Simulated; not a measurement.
**CH4BrFSSi: molecular dynamics (part 1 of 2)**

CH4BrFSSi, SMILES C[Si](F)(S)Br, computed with RKS PBE/6-31G*.

The geometry comes from this level: PBE0-D4/def2-TZVP. Figures and captions count atoms from 1; the log counts them from 0 in places.

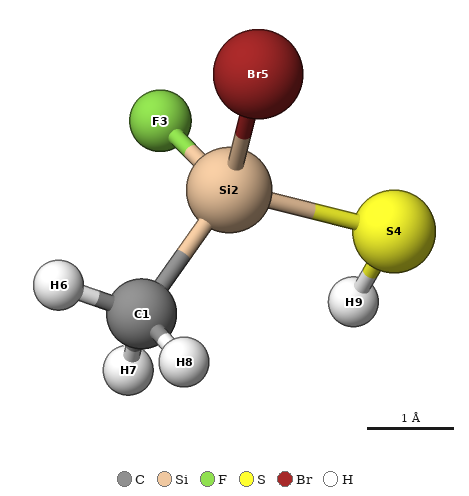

The starting structure (ball-and-stick view, seen at a tilt; atoms are numbered from 1 in the order of the input). Bond lengths as drawn: Br–Si 2.21 Å, C–H 1.09 Å, C–Si 1.84 Å, F–Si 1.59 Å, H–S 1.35 Å and S–Si 2.12 Å.

## Key numbers

```tsv
quantity	value
outcome	finished
mean temperature over the second half	331 K
trajectory	30 steps, 60 fs
ensemble	nvt_nose_hoover
temperature in the input	700 K
time step	2 fs
potential energy (last step)	−92549.6624 eV
SCF solution under orbital rotations (last step)	stable
largest force (length of the vector) (last step)	2.559 eV/Å
dipole moment (last step)	3.62 D
hardware	4 threads of Arm Neoverse V2, 23 GiB of memory available, shared host
wall time	34 s (CPU time 2.1 min)
peak memory	0.49 GiB
```

## Remarks

So short a trajectory is not equilibrated. The temperature stays far from the 700 K of the thermostat over the second half: the run isn't equilibrated.

## Input file
```yaml
crystal:
  periodic: [false, false, false]
  atoms:
    - {symbol: C, position_ang: [-0.138625, -0.862369, -0.824434]}
    - {symbol: Si, position_ang: [0.497743, 0.434181, 0.322925]}
    - {symbol: F, position_ang: [1.359723, -0.292731, 1.449004]}
    - {symbol: S, position_ang: [-0.997752, 1.637409, 1.215060]}
    - {symbol: Br, position_ang: [1.827118, 1.848946, -0.727936]}
    - {symbol: H, position_ang: [0.693343, -1.431024, -1.245614]}
    - {symbol: H, position_ang: [-0.794361, -1.552566, -0.287477]}
    - {symbol: H, position_ang: [-0.703251, -0.404971, -1.638111]}
    - {symbol: H, position_ang: [-1.655439, 0.576725, 1.719584]}
basis:
  gaussian: {orbitals: "6-31G*"}
hamiltonian: {xc: {name: PBE}}
md: {timestep: 2 fs, n_steps: 30, ensemble: nvt_nose_hoover, temperature: 700, initial_velocities: maxwell_boltzmann, seed: 254}
```

Command:
```bash
dft run in.yaml --threads 4 --pin off --events-out ev --progress --plain --max-ram 10444MiB
```

## Log
```
Functional definition: PBE
  name "PBE"
  cite "Perdew, Burke & Ernzerhof, Phys. Rev. Lett. 77, 3865 (1996) doi:10.1103/PhysRevLett.77.3865"
  parent pbe
  parameter kappa = 0.804
  parameter beta = 0.06672455060314922
  exchange = pbe_x(kappa = kappa, mu = beta*pi^2/3)
  correlation = pbe_c(beta = beta)
1241 factors; their error is unknown
mean field evaluation 1: about -92543.4113 eV, gradient 5.6e1 eV
mean field evaluation 2: about -92534.4294 eV, gradient 8.3e1 eV
mean field evaluation 4: about -92550.0926 eV, gradient 5.1e0 eV
mean field evaluation 8: about -92550.0720 eV, gradient 2.1e-1 eV
mean field evaluation 16: about -92550.0721 eV, gradient 1.9e-5 eV
mean field -92550.07208997 eV, -3401.1524166142 hartree, gradient 1.9e-5 eV, S^2 0.000000; 0 other end points of the search recorded, 0 dependent functions left out
the calculation of the forces begins
reference -92550.07212347 eV, -3401.1524178455 hartree; 42, 42 occupied and 69, 69 virtual orbitals, 1241 factors
md step     0: t =     0.00 fs  T =   700.0 K  F+E_penalty+E_count = -92550.07208997 eV  E_kin = 0.633374 eV  conserved = -92549.43871597 eV  (28 SCF iters)
these checks for a lower state are left out or cut short: starts, cluster_reference, orbital_swaps, neighbouring_geometries, increment
1241 factors; their error is unknown
mean field -92549.95579779 eV, -3401.1481429557 hartree, gradient 1.7e-5 eV, S^2 0.000000; 0 other end points of the search recorded, 0 dependent functions left out
the calculation of the forces begins
reference -92549.95583141 eV, -3401.1481441909 hartree; 42, 42 occupied and 69, 69 virtual orbitals, 1241 factors
md step     1: t =     2.00 fs  T =   586.7 K  F+E_penalty+E_count = -92549.95579779 eV  E_kin = 0.530897 eV  conserved = -92549.42490925 eV  (28 SCF iters)
[... from here on the SCF iterations and repeated set-up lines of each step are left out, up to the last step ...]
md step     2: t =     4.00 fs  T =   419.5 K  F+E_penalty+E_count = -92549.79837941 eV  E_kin = 0.379587 eV  conserved = -92549.41886669 eV  (29 SCF iters)
md step     3: t =     6.00 fs  T =   330.3 K  F+E_penalty+E_count = -92549.71794109 eV  E_kin = 0.298905 eV  conserved = -92549.41926318 eV  (27 SCF iters)
md step     4: t =     8.00 fs  T =   311.6 K  F+E_penalty+E_count = -92549.70318514 eV  E_kin = 0.281981 eV  conserved = -92549.42168553 eV  (29 SCF iters)
md step     5: t =    10.00 fs  T =   343.2 K  F+E_penalty+E_count = -92549.73025751 eV  E_kin = 0.310549 eV  conserved = -92549.42058053 eV  (29 SCF iters)
md step     6: t =    12.00 fs  T =   415.5 K  F+E_penalty+E_count = -92549.80094687 eV  E_kin = 0.375913 eV  conserved = -92549.42649864 eV  (29 SCF iters)
md step     7: t =    14.00 fs  T =   437.3 K  F+E_penalty+E_count = -92549.82353320 eV  E_kin = 0.395675 eV  conserved = -92549.43011755 eV  (29 SCF iters)
md step     8: t =    16.00 fs  T =   385.0 K  F+E_penalty+E_count = -92549.76356765 eV  E_kin = 0.348347 eV  conserved = -92549.41836142 eV  (29 SCF iters)
md step     9: t =    18.00 fs  T =   390.6 K  F+E_penalty+E_count = -92549.76898909 eV  E_kin = 0.353424 eV  conserved = -92549.41966494 eV  (29 SCF iters)
md step    10: t =    20.00 fs  T =   435.6 K  F+E_penalty+E_count = -92549.81931385 eV  E_kin = 0.394099 eV  conserved = -92549.43047214 eV  (29 SCF iters)
md step    11: t =    22.00 fs  T =   419.1 K  F+E_penalty+E_count = -92549.79043467 eV  E_kin = 0.379235 eV  conserved = -92549.41777635 eV  (28 SCF iters)
md step    12: t =    24.00 fs  T =   428.0 K  F+E_penalty+E_count = -92549.80986380 eV  E_kin = 0.387221 eV  conserved = -92549.43065633 eV  (30 SCF iters)
md step    13: t =    26.00 fs  T =   374.5 K  F+E_penalty+E_count = -92549.75530919 eV  E_kin = 0.338811 eV  conserved = -92549.42599305 eV  (29 SCF iters)
md step    14: t =    28.00 fs  T =   282.5 K  F+E_penalty+E_count = -92549.66124105 eV  E_kin = 0.255639 eV  conserved = -92549.41642448 eV  (29 SCF iters)
md step    15: t =    30.00 fs  T =   272.6 K  F+E_penalty+E_count = -92549.65738084 eV  E_kin = 0.246695 eV  conserved = -92549.42275778 eV  (29 SCF iters)
md step    16: t =    32.00 fs  T =   294.1 K  F+E_penalty+E_count = -92549.67298504 eV  E_kin = 0.266077 eV  conserved = -92549.42038747 eV  (30 SCF iters)
md step    17: t =    34.00 fs  T =   340.6 K  F+E_penalty+E_count = -92549.71995583 eV  E_kin = 0.308183 eV  conserved = -92549.42697135 eV  (29 SCF iters)
md step    18: t =    36.00 fs  T =   371.2 K  F+E_penalty+E_count = -92549.74386905 eV  E_kin = 0.335903 eV  conserved = -92549.42523715 eV  (29 SCF iters)
md step    19: t =    38.00 fs  T =   370.1 K  F+E_penalty+E_count = -92549.74151723 eV  E_kin = 0.334898 eV  conserved = -92549.42618917 eV  (28 SCF iters)
md step    20: t =    40.00 fs  T =   324.5 K  F+E_penalty+E_count = -92549.69907587 eV  E_kin = 0.293569 eV  conserved = -92549.42736320 eV  (29 SCF iters)
md step    21: t =    42.00 fs  T =   243.9 K  F+E_penalty+E_count = -92549.61134990 eV  E_kin = 0.220719 eV  conserved = -92549.41448013 eV  (29 SCF iters)
md step    22: t =    44.00 fs  T =   269.2 K  F+E_penalty+E_count = -92549.64343037 eV  E_kin = 0.243615 eV  conserved = -92549.42559955 eV  (29 SCF iters)
md step    23: t =    46.00 fs  T =   304.8 K  F+E_penalty+E_count = -92549.67290521 eV  E_kin = 0.275812 eV  conserved = -92549.42518532 eV  (29 SCF iters)
md step    24: t =    48.00 fs  T =   331.2 K  F+E_penalty+E_count = -92549.68493111 eV  E_kin = 0.299702 eV  conserved = -92549.41602480 eV  (29 SCF iters)
md step    25: t =    50.00 fs  T =   421.3 K  F+E_penalty+E_count = -92549.78029791 eV  E_kin = 0.381180 eV  conserved = -92549.43327840 eV  (29 SCF iters)
md step    26: t =    52.00 fs  T =   389.0 K  F+E_penalty+E_count = -92549.73875296 eV  E_kin = 0.351944 eV  conserved = -92549.42473665 eV  (30 SCF iters)
md step    27: t =    54.00 fs  T =   341.1 K  F+E_penalty+E_count = -92549.68151028 eV  E_kin = 0.308676 eV  conserved = -92549.41429616 eV  (30 SCF iters)
md step    28: t =    56.00 fs  T =   368.2 K  F+E_penalty+E_count = -92549.71824143 eV  E_kin = 0.333160 eV  conserved = -92549.43013244 eV  (29 SCF iters)
md step    29: t =    58.00 fs  T =   319.0 K  F+E_penalty+E_count = -92549.65727772 eV  E_kin = 0.288624 eV  conserved = -92549.41732198 eV  (30 SCF iters)
these checks for a lower state are left out or cut short: starts, cluster_reference, orbital_swaps, neighbouring_geometries, increment
1241 factors; their error is unknown
mean field -92549.66235180 eV, -3401.1373590145 hartree, gradient 2.0e-5 eV, S^2 0.000000; 0 other end points of the search recorded, 0 dependent functions left out
the calculation of the forces begins
reference -92549.66238512 eV, -3401.1373602387 hartree; 42, 42 occupied and 69, 69 virtual orbitals, 1241 factors
1241 factors; their error is unknown
mean field evaluation 256: about -92549.7388 eV, gradient 1.3e-1 eV
mean field -92549.66235180 eV, -3401.1373590145 hartree, gradient 2.0e-5 eV, S^2 0.000000; 1 other end points of the search recorded, 0 dependent functions left out
the calculation of the forces begins
reference -92549.66238512 eV, -3401.1373602387 hartree; 42, 42 occupied and 69, 69 virtual orbitals, 1241 factors
md step    30: t =    60.00 fs  T =   328.8 K  F+E_penalty+E_count = -92549.66235180 eV  E_kin = 0.297472 eV  conserved = -92549.41710765 eV  (28 SCF iters)
```

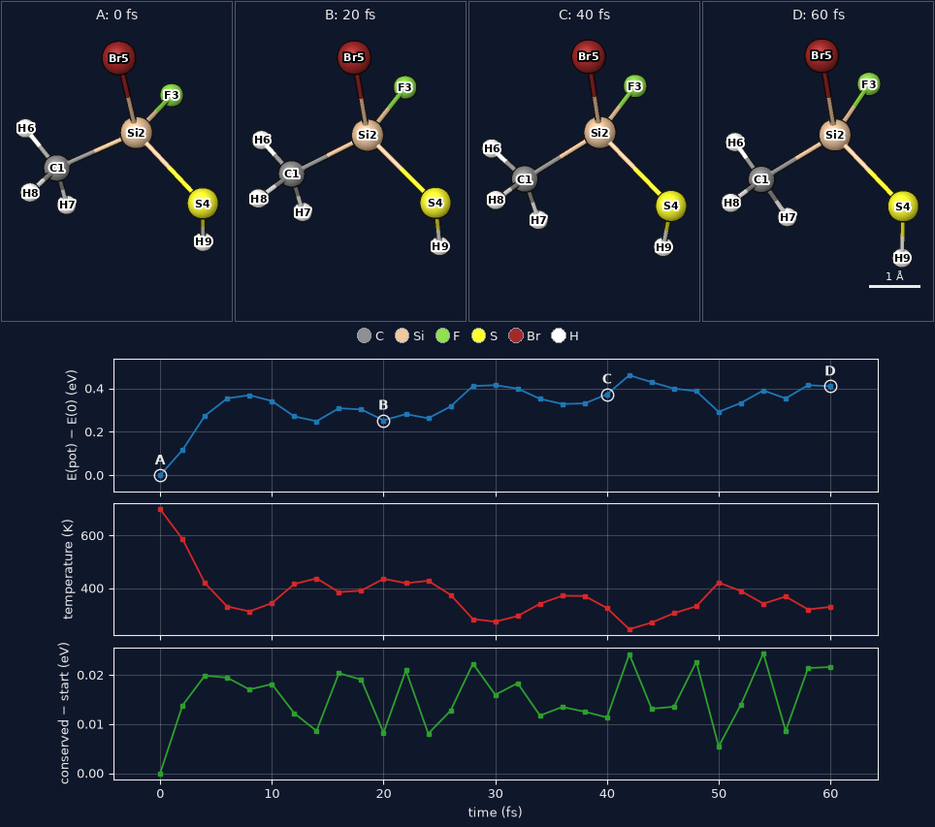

Frames of the molecular dynamics (ball-and-stick, seen at a tilt) above the curves, on which the letters mark them. The trajectory kept here has 31 frames over 60 fs. The temperature starts at 700 K, ranges from 244 to 700 K and averages 331 K over the second half. The potential energy ends 0.410 eV above its first value. The conserved quantity stays within 0.024 eV. After an unweighted best fit of the last frame on the first, the root-mean-square displacement is 0.23 Å, and F3 has moved furthest (0.39 Å).

```
Total energy: -92549.66238512 eV, -3401.1373602387 hartree
Atom 0 at    -0.350633    -0.978103    -0.713442 Å, force     1.089988    -0.168133     0.620319 eV/Å
Atom 1 at     0.444619     0.402464     0.271654 Å, force     1.982349    -0.520748     1.532777 eV/Å
Atom 2 at     1.571579    -0.321256     1.377352 Å, force    -1.953910     0.846393    -1.409597 eV/Å
Atom 3 at    -1.071077     1.632659     1.182008 Å, force     1.302677     1.512628    -0.306440 eV/Å
Atom 4 at     1.869755     1.887227    -0.702807 Å, force    -0.611110    -0.346536     0.010278 eV/Å
Atom 5 at     0.462600    -1.737108    -0.927892 Å, force    -0.932177     0.530948    -0.200188 eV/Å
Atom 6 at    -1.045916    -1.391787     0.046002 Å, force    -0.068250    -0.205469    -0.409201 eV/Å
Atom 7 at    -0.886075    -0.574655    -1.584719 Å, force     0.050690    -0.321761    -0.087725 eV/Å
Atom 8 at    -2.024620     0.808624     1.530759 Å, force    -0.860258    -1.327322     0.249775 eV/Å
Dipole moment:    -0.542870    -0.473705    -0.220251 e Å
```

## Trajectory as extended XYZ (Å, eV, eV/Å), 22 of the 31 frames kept, from step=0 to step=30
```
9
Properties=species:S:1:pos:R:3:forces:R:3 step=0 time_fs=0.0 energy=-92550.07209 temperature=700.0
C    -0.1386   -0.8624   -0.8244   -0.0467  -0.0010  -0.0362
Si    0.4977    0.4342    0.3229   -0.2836   0.3922  -0.5229
F     1.3597   -0.2927    1.4490    0.6343  -0.5820   0.8797
S    -0.9978    1.6374    1.2151   -0.1426   0.5399   0.0351
Br    1.8271    1.8489   -0.7279    0.2634   0.2894  -0.2589
H     0.6933   -1.4310   -1.2456    0.2526  -0.1964  -0.1469
H    -0.7944   -1.5526   -0.2875   -0.2162  -0.2495   0.1447
H    -0.7033   -0.4050   -1.6381   -0.1916   0.1119  -0.2878
H    -1.6554    0.5767    1.7196   -0.2697  -0.3045   0.1932
9
Properties=species:S:1:pos:R:3:forces:R:3 step=1 time_fs=2.0 energy=-92549.95580 temperature=586.7
C    -0.1519   -0.8662   -0.8302   -1.2970   0.6983   0.3982
Si    0.4956    0.4304    0.3275   -0.8079   0.8703  -1.4912
F     1.3648   -0.2733    1.4309    1.0778  -1.0698   1.4666
S    -0.9922    1.6331    1.2091   -0.8981  -0.2162   0.6285
Br    1.8277    1.8477   -0.7234    0.2596   0.3177  -0.2572
H     0.7043   -1.3848   -1.2052    0.7100  -0.9795  -0.3860
H    -0.8238   -1.4956   -0.1985    0.3361  -0.1725  -0.5061
H    -0.7353   -0.4609   -1.6900    0.2334  -0.0621   0.4524
H    -1.7005    0.5544    1.7504    0.3860   0.6138  -0.3051
9
Properties=species:S:1:pos:R:3:forces:R:3 step=3 time_fs=6.0 energy=-92549.71794 temperature=330.3
C    -0.1888   -0.8683   -0.8378    1.0060  -0.1486   0.6315
Si    0.4875    0.4268    0.3294   -1.2416   1.3067  -2.6903
F     1.3821   -0.2418    1.4045    1.5229  -1.6162   2.0528
S    -0.9848    1.6234    1.1999   -1.1778   0.1621   0.8520
Br    1.8291    1.8456   -0.7146    0.2355   0.3677  -0.2788
H     0.7702   -1.3937   -1.1540   -1.2308  -0.2158   0.2841
H    -0.8339   -1.4046   -0.0953    0.3322  -0.5996  -0.8134
H    -0.7672   -0.5785   -1.7313    0.0998   0.2303   0.3140
H    -1.7360    0.5910    1.7694    0.4537   0.5134  -0.3519
9
Properties=species:S:1:pos:R:3:forces:R:3 step=4 time_fs=8.0 energy=-92549.70319 temperature=311.6
C    -0.2049   -0.8694   -0.8389    1.9709  -0.1577   0.9524
Si    0.4809    0.4276    0.3252   -1.0129   1.1661  -2.6761
F     1.3953   -0.2308    1.3975    1.3573  -1.5643   1.8778
S    -0.9833    1.6186    1.1969   -0.6164   1.2120   0.4237
Br    1.8300    1.8448   -0.7104    0.2185   0.3878  -0.3079
H     0.7509   -1.4196   -1.1175   -1.1666  -0.1193   0.1685
H    -0.8148   -1.3869   -0.0928   -0.2528  -0.9793  -0.2597
H    -0.7720   -0.6290   -1.7259   -0.2942   0.4866  -0.3206
H    -1.7239    0.6461    1.7557   -0.2037  -0.4319   0.1421
```
